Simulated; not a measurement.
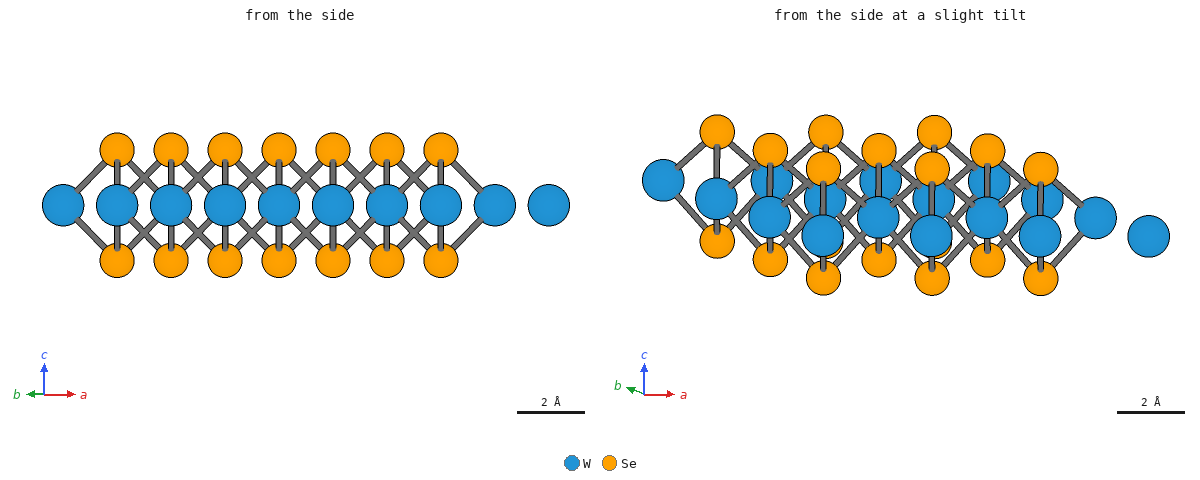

A ball-and-stick picture of a periodic sheet, seen from the side and from the side at a slight tilt. The surface normal points up in side views; the vacuum is left out. 3×3 cells are drawn in the plane, with atoms at the edges repeated.

The cell holds 1 W, 2 Se.

> How is each face terminated?

The top face ends in Se, the bottom face in Se. The two faces are alike.

> What height do the atoms span?

About 3.3 Å from the lowest to the highest atom.

> What layers make up the slab, from top to bottom?

Three planes: Se / W / Se.

> What bonds hold it together?

W is surrounded by six Se in a trigonal prismatic arrangement at about 2.5 Å. Each Se atom is coordinated by three W in a trigonal pyramidal arrangement at about 2.5 Å. Not all metal-metal contacts are counted. The bonds build WSe2 layers parallel to the surface.

The cell started as a structure listed in the Materials Project. The cell was then strained or its atoms displaced on purpose. It was the input of a calculation with the program.

Time and hardware: the run behind this (3 atoms in its input, 2 SCF iterations) took 21 s of wall time on one thread of Intel Xeon Platinum 8259CL (Skylake/Cascade Lake), with a peak memory of 0.5 GiB. The host was shared, so the time is rough. The program was a development build.
